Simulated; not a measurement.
# BSi2H (triplet): correlated methods under varied settings at a displaced geometry (v2)

What do other methods and options give for BSi2H (triplet) at this geometry, and how long do they take?

Program: an electronic-structure code, Gaussian basis. Level of theory: the settings change from run to run. These are calculated values, not measurements.

27 further runs of the same task are left out: 13 that didn't finish, 14 set aside as unsound or not needed. Runs told in other sessions of the task aren't counted.

## 1. What is computed

The geometry is a PBE0/def2-TZVP stationary point (not a proven minimum) with its atoms shifted at random (size 0.100 Å).

4 atoms, charge 0, spin multiplicity 3.

Atoms are counted from 1 here; the program's logs count them from 0.

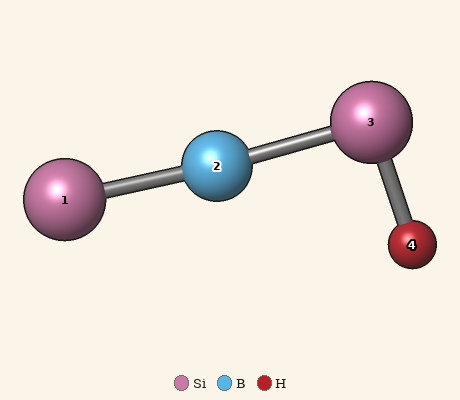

The structure; silicon pink, boron blue, hydrogen red; atoms are numbered from 1 in the order of the file.

## 2. CASSCF(4,5)/STO-3G

Input file in.yaml:

```yaml
crystal:
  periodic: [false, false, false]
  atoms:
    - {symbol: Si, position_ang: [0.062749, -0.007649, 1.956721]}
    - {symbol: B, position_ang: [-0.102125, -0.041281, 0.060200]}
    - {symbol: Si, position_ang: [-0.025505, 0.077147, -1.906095]}
    - {symbol: H, position_ang: [0.057604, -1.493723, -2.056353]}
basis:
  gaussian: {orbitals: STO-3G}
magnetization: {spin_polarized: false, initial_magnetization: 2}
hamiltonian: {pseudopotentials: {relativity: none}}
correlation: {active_space: {window: {electrons: 4, orbitals: 5}}}
scf: {lower_state_search: off}
```

Launch:

```console
> dft run in.yaml --threads 1 --pin off --events-out ev --progress --plain --max-ram 2393MiB
```

Log:

```text
Functional definition: HF
  name "HF"
  cite "Fock, Z. Phys. 61, 126 (1930) doi:10.1007/BF01340294"
  parent pbe
  exchange = exact_x
  correlation = 0
these checks for a lower state are left out or cut short: stability, starts, cluster_reference, orbital_swaps, neighbouring_geometries, increment
266 factors; integrals over basis functions are off by at most 8.8e-5 eV
mean field evaluation 1: about -16214.4656 eV, gradient 9.2e0 eV
mean field evaluation 2: about -16214.4862 eV, gradient 9.2e0 eV
mean field evaluation 4: about -16215.5293 eV, gradient 1.4e0 eV
mean field evaluation 8: about -16215.6260 eV, gradient 1.2e-1 eV
mean field -16215.62557780 eV, -595.9132486385 hartree, gradient 5.5e-6 eV, S^2 2.000000; 0 other end points of the search recorded, 0 dependent functions left out
reference -16215.62557780 eV, -595.9132486385 hartree; 18, 16 occupied and 6, 8 virtual orbitals, 266 factors
state -16216.41111023 eV, -595.9421164229 hartree
Total energy: -16216.41111023 eV, -595.9421164229 hartree
Checks for a lower state left out: stability, starts, cluster_reference, orbital_swaps, neighbouring_geometries, increment
```

Run time: 0.18 s. Hardware: 1 thread of Arm Neoverse V2, shared host.

From the report: 100 determinants; active occupations 1.96, 0.95, 0.95, 0.07, 0.06.

## 3. BCCD/cc-pVDZ

Changes to in.yaml since step 2:

```diff
@@ -8,6 +8,5 @@
 basis:
-  gaussian: {orbitals: STO-3G}
+  gaussian: {orbitals: cc-pVDZ}
 magnetization: {spin_polarized: false, initial_magnetization: 2}
-hamiltonian: {pseudopotentials: {relativity: none}}
-correlation: {active_space: {window: {electrons: 4, orbitals: 5}}}
-scf: {lower_state_search: off}
+hamiltonian: {xc: {name: PBE0}}
+correlation: {method: bccd, electrons: outside_noble_gas}
```

Same command.

Log, cut to the lines that bear on the results:

```text
Functional definition: PBE0
  name "PBE0"
  cite "Adamo & Barone, J. Chem. Phys. 110, 6158 (1999) doi:10.1063/1.478522"
  cite "Perdew, Burke & Ernzerhof, Phys. Rev. Lett. 77, 3865 (1996) doi:10.1103/PhysRevLett.77.3865"
  parent pbe
[...]
546 factors; integrals over basis functions are off by at most 1.1e-3 eV
[...]
mean field -16434.67382054 eV, -603.9631230828 hartree, gradient 1.5e-6 eV, S^2 2.000000; 5 other end points of the search recorded, 0 dependent functions left out
[...]
11 core orbitals not correlated: weight in the atoms' cores, before any rotation towards them, 1.000 or more for the frozen orbitals, at most 0.000 for the correlated occupied ones
reference -16407.00918558 eV, -602.9464665000 hartree; 7, 5 occupied and 37, 39 virtual orbitals, 546 factors
second order -6.00078423 eV of doubles, -0.28262367 eV of singles
cycle   1  -6.92882149 eV  change   -6.5e-1 eV  update   9.2e-2
[...]
cycle  21  -7.30038084 eV  change   -2.3e-6 eV  update   1.3e-5
Total energy: -16414.30956643 eV, -603.2147505475 hartree
```

Wall time 10 s (1 thread of Arm Neoverse V2, shared host).

From the report: correlation -7.3004 eV; largest double amplitude 0.07.

## 4. CASSCF(2,3)/STO-3G

Changes to in.yaml since step 3:

```diff
@@ -8,5 +8,5 @@
 basis:
-  gaussian: {orbitals: cc-pVDZ}
+  gaussian: {orbitals: STO-3G}
 magnetization: {spin_polarized: false, initial_magnetization: 2}
-hamiltonian: {xc: {name: PBE0}}
-correlation: {method: bccd, electrons: outside_noble_gas}
+correlation: {active_space: {window: {electrons: 2, orbitals: 3}, states: [{multiplicity: 3, weights: [0.5, 1]}], root: 0}}
+output: {forces: true}
```

Same command.

Log, cut to the lines that bear on the results:

```text
Functional definition: HF
  name "HF"
  cite "Fock, Z. Phys. 61, 126 (1930) doi:10.1007/BF01340294"
  parent pbe
[...]
408 factors; integrals over basis functions are off by at most 4.0e-8 eV
[...]
mean field -16215.62566280 eV, -595.9132517622 hartree, gradient 7.9e-6 eV, S^2 2.000000; 5 other end points of the search recorded, 0 dependent functions left out
reference -16215.62566280 eV, -595.9132517622 hartree; 18, 16 occupied and 6, 8 virtual orbitals, 408 factors
state -16215.59032600 eV, -595.9119531587 hartree
state -16213.99866192 eV, -595.8534605824 hartree
[...]
Total energy: -16215.59032600 eV, -595.9119531587 hartree
Atom 0 at     0.062749    -0.007649     1.956721 Å, force    -0.140355    -0.055718    -1.474830 eV/Å
Atom 1 at    -0.102125    -0.041281     0.060200 Å, force     0.204769     0.090745     0.215782 eV/Å
Atom 2 at    -0.025505     0.077147    -1.906095 Å, force     0.067339    -2.519577     0.934624 eV/Å
Atom 3 at     0.057604    -1.493723    -2.056353 Å, force    -0.131753     2.484550     0.324424 eV/Å
Dipole moment:    -0.009352     0.038702     0.078180 e Å
```

It took 0.61 s on 1 thread of Arm Neoverse V2, shared host.

From the report: 9 determinants; active occupations (of the averaged states) 1.00, 0.67, 0.33.

## 5. MRCISD+Q(relaxed)(2,3)/6-31G

Changes to in.yaml since step 4:

```diff
@@ -8,5 +8,4 @@
 basis:
-  gaussian: {orbitals: STO-3G}
+  gaussian: {orbitals: 6-31G}
 magnetization: {spin_polarized: false, initial_magnetization: 2}
-correlation: {active_space: {window: {electrons: 2, orbitals: 3}, states: [{multiplicity: 3, weights: [0.5, 1]}], root: 0}}
-output: {forces: true}
+correlation: {method: fic_mrcisd_q_relaxed, electrons: outside_noble_gas, active_space: {window: {electrons: 2, orbitals: 3}}}
```

Same command.

Log, cut to the lines that bear on the results:

```text
Functional definition: HF
  name "HF"
  cite "Fock, Z. Phys. 61, 126 (1930) doi:10.1007/BF01340294"
  parent pbe
[...]
438 factors; integrals over basis functions are off by at most 2.1e-4 eV
[...]
mean field -16405.14946272 eV, -602.8781229451 hartree, gradient 3.1e-6 eV, S^2 2.000000; 8 other end points of the search recorded, 0 dependent functions left out
reference -16405.14946272 eV, -602.8781229451 hartree; 18, 16 occupied and 19, 21 virtual orbitals, 438 factors
state -16405.14946272 eV, -602.8781229451 hartree
contracted CI cycle   1: correlation 0.00000000 eV, 0.0000000000 hartree, residual 1.17e1 eV
contracted CI cycle   2: correlation -3.49710774 eV, -0.1285163390 hartree, residual 2.24e0 eV
contracted CI cycle   3: correlation -3.67627658 eV, -0.1351006725 hartree, residual 7.59e-1 eV
contracted CI cycle   4: correlation -3.69608567 eV, -0.1358286431 hartree, residual 2.61e-1 eV
contracted CI cycle   5: correlation -3.69898275 eV, -0.1359351089 hartree, residual 1.08e-1 eV
contracted CI cycle   6: correlation -3.69943652 eV, -0.1359517844 hartree, residual 4.08e-2 eV
contracted CI cycle   7: correlation -3.69950059 eV, -0.1359541391 hartree, residual 1.51e-2 eV
contracted CI cycle   8: correlation -3.69950942 eV, -0.1359544636 hartree, residual 5.91e-3 eV
contracted CI cycle   9: correlation -3.69951105 eV, -0.1359545234 hartree, residual 2.90e-3 eV
contracted CI cycle  10: correlation -3.69951143 eV, -0.1359545374 hartree, residual 1.35e-3 eV
state -16405.14946272 eV, -602.8781229451 hartree; corrected -16409.34349299 eV, -603.0322507148 hartree
WARN: 1 active orbitals are nearly empty or full. The corrections depend on them more than the energy does, and are more stable in an active space without them
Total energy: -16409.34349299 eV, -603.0322507148 hartree
```

It took 1.6 s on 1 thread of Arm Neoverse V2, shared host.

From the report: 9 determinants; active occupations 1.00, 1.00, 0.00. The report marks this result as in doubt.

## 6. CCSD(T) on ROHF/cc-pVDZ

Changes to in.yaml since step 5:

```diff
@@ -8,4 +8,6 @@
 basis:
-  gaussian: {orbitals: 6-31G}
+  gaussian: {orbitals: cc-pVDZ}
 magnetization: {spin_polarized: false, initial_magnetization: 2}
-correlation: {method: fic_mrcisd_q_relaxed, electrons: outside_noble_gas, active_space: {window: {electrons: 2, orbitals: 3}}}
+correlation: {method: ccsd_t, electrons: outside_noble_gas}
+scf: {lower_state_search: off}
+output: {forces: true}
```

Launched as before.

Log, cut to the lines that bear on the results:

```text
Functional definition: HF
  name "HF"
  cite "Fock, Z. Phys. 61, 126 (1930) doi:10.1007/BF01340294"
  parent pbe
[...]
546 factors; integrals over basis functions are off by at most 1.1e-3 eV
[...]
mean field -16407.46553936 eV, -602.9632371919 hartree, gradient 2.6e-6 eV, S^2 2.000000; 0 other end points of the search recorded, 0 dependent functions left out
11 core orbitals not correlated: weight in the atoms' cores, before any rotation towards them, 1.000 or more for the frozen orbitals, at most 0.000 for the correlated occupied ones
reference -16407.46553936 eV, -602.9632371919 hartree; 7, 5 occupied and 37, 39 virtual orbitals, 546 factors
second order -5.53836566 eV of doubles, -0.05874991 eV of singles
cycle   1  -6.49567149 eV  change   -9.0e-1 eV  update   9.8e-2
[...]
cycle  30  -6.93640703 eV  change    7.9e-8 eV  update   4.5e-7
perturbative correction -0.29680153 eV, -0.0109072550 hartree
[...]
Total energy: -16414.69874792 eV, -603.2290527037 hartree
Atom 0 at     0.062749    -0.007649     1.956721 Å, force     0.018230     0.025830     0.627412 eV/Å
Atom 1 at    -0.102125    -0.041281     0.060200 Å, force    -0.004230    -0.082241    -0.086711 eV/Å
Atom 2 at    -0.025505     0.077147    -1.906095 Å, force     0.023816    -0.542561    -0.610090 eV/Å
Atom 3 at     0.057604    -1.493723    -2.056353 Å, force    -0.037816     0.598972     0.069388 eV/Å
Dipole moment:    -0.013830    -0.007569     0.061125 e Å
Checks for a lower state left out: starts, cluster_reference, orbital_swaps, neighbouring_geometries, increment
```

Wall time 7 s (1 thread of Arm Neoverse V2, shared host).

From the report: correlation -7.2332 eV; T1 0.029; largest double amplitude 0.07.

## 7. CCSD(T) on ROHF/cc-pVDZ

Changes to in.yaml since step 6:

```diff
@@ -12,2 +12 @@
 scf: {lower_state_search: off}
-output: {forces: true}
```

Same command.

Log, cut to the lines that bear on the results:

```text
Functional definition: HF
  name "HF"
  cite "Fock, Z. Phys. 61, 126 (1930) doi:10.1007/BF01340294"
  parent pbe
[...]
546 factors; integrals over basis functions are off by at most 1.1e-3 eV
[...]
mean field -16407.46553936 eV, -602.9632371919 hartree, gradient 2.6e-6 eV, S^2 2.000000; 0 other end points of the search recorded, 0 dependent functions left out
11 core orbitals not correlated: weight in the atoms' cores, before any rotation towards them, 1.000 or more for the frozen orbitals, at most 0.000 for the correlated occupied ones
reference -16407.46553936 eV, -602.9632371919 hartree; 7, 5 occupied and 37, 39 virtual orbitals, 546 factors
second order -5.53836566 eV of doubles, -0.05874991 eV of singles
cycle   1  -6.49567149 eV  change   -9.0e-1 eV  update   9.8e-2
[...]
cycle  21  -6.93640396 eV  change   -4.0e-6 eV  update   1.0e-5
perturbative correction -0.29680086 eV, -0.0109072305 hartree
Total energy: -16414.69874418 eV, -603.2290525662 hartree
Checks for a lower state left out: stability, starts, cluster_reference, orbital_swaps, neighbouring_geometries, increment
```

Wall time 2 s (1 thread of Arm Neoverse V2, shared host).

From the report: correlation -7.2332 eV; T1 0.029; largest double amplitude 0.07.

## 8. MP2 on UHF/cc-pVDZ

Changes to in.yaml since step 7:

```diff
@@ -9,4 +9,5 @@
   gaussian: {orbitals: cc-pVDZ}
-magnetization: {spin_polarized: false, initial_magnetization: 2}
-correlation: {method: ccsd_t, electrons: outside_noble_gas}
-scf: {lower_state_search: off}
+magnetization: {spin_polarized: true, initial_magnetization: 2}
+correlation: {method: mp2, electrons: valence}
+accuracy: high
+output: {forces: true}
```

Same command.

Log, cut to the lines that bear on the results:

```text
Functional definition: HF
  name "HF"
  cite "Fock, Z. Phys. 61, 126 (1930) doi:10.1007/BF01340294"
  parent pbe
[...]
1144 factors; integrals over basis functions are off by at most 3.8e-9 eV
[...]
mean field -16407.65513202 eV, -602.9702045935 hartree, gradient 2.4e-8 eV, S^2 2.358740; 19 other end points of the search recorded, 0 dependent functions left out
11 core orbitals not correlated: weight in the atoms' cores, before any rotation towards them, 1.000 or more for the frozen orbitals, at most 0.000 for the correlated occupied ones
reference -16407.65513202 eV, -602.9702045935 hartree; 7, 5 occupied and 37, 39 virtual orbitals, 1144 factors
second order -5.24581957 eV of doubles, -0.00000000 eV of singles
[...]
Total energy: -16412.90095159 eV, -603.1629849070 hartree
Atom 0 at     0.062749    -0.007649     1.956721 Å, force    -0.058511     0.006119     0.219843 eV/Å
Atom 1 at    -0.102125    -0.041281     0.060200 Å, force     0.114517    -0.061032     0.277924 eV/Å
Atom 2 at    -0.025505     0.077147    -1.906095 Å, force    -0.008542    -0.675971    -0.596206 eV/Å
Atom 3 at     0.057604    -1.493723    -2.056353 Å, force    -0.047464     0.730884     0.098440 eV/Å
Dipole moment:    -0.012496    -0.034337     0.055104 e Å
```

Wall time 8 s (1 thread of Arm Neoverse V2, shared host).

From the report: ⟨S²⟩ of the determinant 2.359 (pure triplet: 2.00).

## 9. CISD/cc-pVDZ

Changes to in.yaml since step 8:

```diff
@@ -9,5 +9,4 @@
   gaussian: {orbitals: cc-pVDZ}
-magnetization: {spin_polarized: true, initial_magnetization: 2}
-correlation: {method: mp2, electrons: valence}
+magnetization: {spin_polarized: false, initial_magnetization: 2}
+correlation: {active_space: {ras: {orbitals: [5, 2, 37], electrons: 12, max_holes: 2, max_particles: 2}, fixed_orbitals: true}}
 accuracy: high
-output: {forces: true}
```

Same command.

Log:

```text
Functional definition: HF
  name "HF"
  cite "Fock, Z. Phys. 61, 126 (1930) doi:10.1007/BF01340294"
  parent pbe
  exchange = exact_x
  correlation = 0
1144 factors; integrals over basis functions are off by at most 3.8e-9 eV
mean field evaluation 1: about -16404.8011 eV, gradient 1.1e1 eV
mean field evaluation 2: about -16404.8325 eV, gradient 1.1e1 eV
mean field evaluation 4: about -16405.8464 eV, gradient 2.9e0 eV
mean field evaluation 8: about -16406.0663 eV, gradient 1.2e0 eV
mean field evaluation 16: about -16407.2861 eV, gradient 1.4e0 eV
mean field evaluation 32: about -16407.3106 eV, gradient 1.4e0 eV
mean field evaluation 64: about -16406.2773 eV, gradient 3.5e-1 eV
mean field -16407.46556979 eV, -602.9632383102 hartree, gradient 6.2e-8 eV, S^2 2.000000; 10 other end points of the search recorded, 0 dependent functions left out
reference -16407.46556979 eV, -602.9632383102 hartree; 18, 16 occupied and 37, 39 virtual orbitals, 1144 factors
state -16413.61334701 eV, -603.1891649557 hartree
Total energy: -16413.61334701 eV, -603.1891649557 hartree
```

Run time: 7.5 s. Hardware: 1 thread of Arm Neoverse V2, shared host.

From the report: 300,156 determinants.

## 10. HF (UHF)/6-31G*

Input file in.yaml:

```yaml
crystal:
  periodic: [false, false, false]
  atoms:
    - {symbol: Si, position_ang: [0.062749, -0.007649, 1.956721]}
    - {symbol: B, position_ang: [-0.102125, -0.041281, 0.060200]}
    - {symbol: Si, position_ang: [-0.025505, 0.077147, -1.906095]}
    - {symbol: H, position_ang: [0.057604, -1.493723, -2.056353]}
basis:
  gaussian: {orbitals: "6-31G*"}
magnetization: {spin_polarized: true, initial_magnetization: 2}
hamiltonian: {xc: hf}
output: {forces: true, orbitals: {seedname: orbitals}}
```

Same command.

Log, cut to the lines that bear on the results:

```text
Functional definition: HF
  name "HF"
  cite "Fock, Z. Phys. 61, 126 (1930) doi:10.1007/BF01340294"
  parent pbe
[...]
505 factors; integrals over basis functions are off by at most 1.0e-3 eV
[...]
mean field -16406.58407974 eV, -602.9308441484 hartree, gradient 8.8e-6 eV, S^2 2.316487; 3 other end points of the search recorded, 0 dependent functions left out
[...]
reference -16406.58407974 eV, -602.9308441484 hartree; 18, 16 occupied and 37, 39 virtual orbitals, 505 factors
Total energy: -16406.58407974 eV, -602.9308441484 hartree
Atom 0 at     0.062749    -0.007649     1.956721 Å, force    -0.033302    -0.024080    -0.161369 eV/Å
Atom 1 at    -0.102125    -0.041281     0.060200 Å, force     0.028939     0.144456     0.595034 eV/Å
Atom 2 at    -0.025505     0.077147    -1.906095 Å, force     0.054229    -1.214396    -0.380556 eV/Å
Atom 3 at     0.057604    -1.493723    -2.056353 Å, force    -0.049865     1.094019    -0.053110 eV/Å
Dipole moment:    -0.013021    -0.007838    -0.031249 e Å
```

Wall time 3.6 s (1 thread of Arm Neoverse V2, shared host).

From the report: ⟨S²⟩ of the determinant 2.316 (pure triplet: 2.00).

## 11. The runs in one table

 † marks a result that the program doubts.

```tsv
level	correlated	functions	energy (eV)	time
CASSCF(4,5)/STO-3G		24	-16216.4111	0.18 s
BCCD/cc-pVDZ (on PBE0 orbitals)	outside noble gas	55	-16414.3096	10 s
CASSCF(2,3)/STO-3G (lowest root of an average)		24	-16215.5903	0.61 s
MRCISD+Q(relaxed)(2,3)/6-31G †	outside noble gas	37	-16409.3435	1.6 s
CCSD(T) on ROHF/cc-pVDZ	outside noble gas	55	-16414.6987	7 s
CCSD(T) on ROHF/cc-pVDZ	outside noble gas	55	-16414.6987	2 s
MP2 on UHF/cc-pVDZ	valence	55	-16412.9010	8 s
CISD/cc-pVDZ	valence	55	-16413.6133	7.5 s
HF (UHF)/6-31G*		55	-16406.5841	3.6 s
```

## 12. Outcome

| quantity | value |
| --- | --- |
| runs | 9 |
| quickest | CASSCF(4,5)/STO-3G, 0.18 s |
| slowest | BCCD/cc-pVDZ (on PBE0 orbitals), 10 s |

What this shows: Total energies in different bases, with other cores or another treatment of relativity can't be set against each other. BCCD/cc-pVDZ (on PBE0 orbitals) took 56 times as long as CASSCF(4,5)/STO-3G; the jobs differ in more than the method.
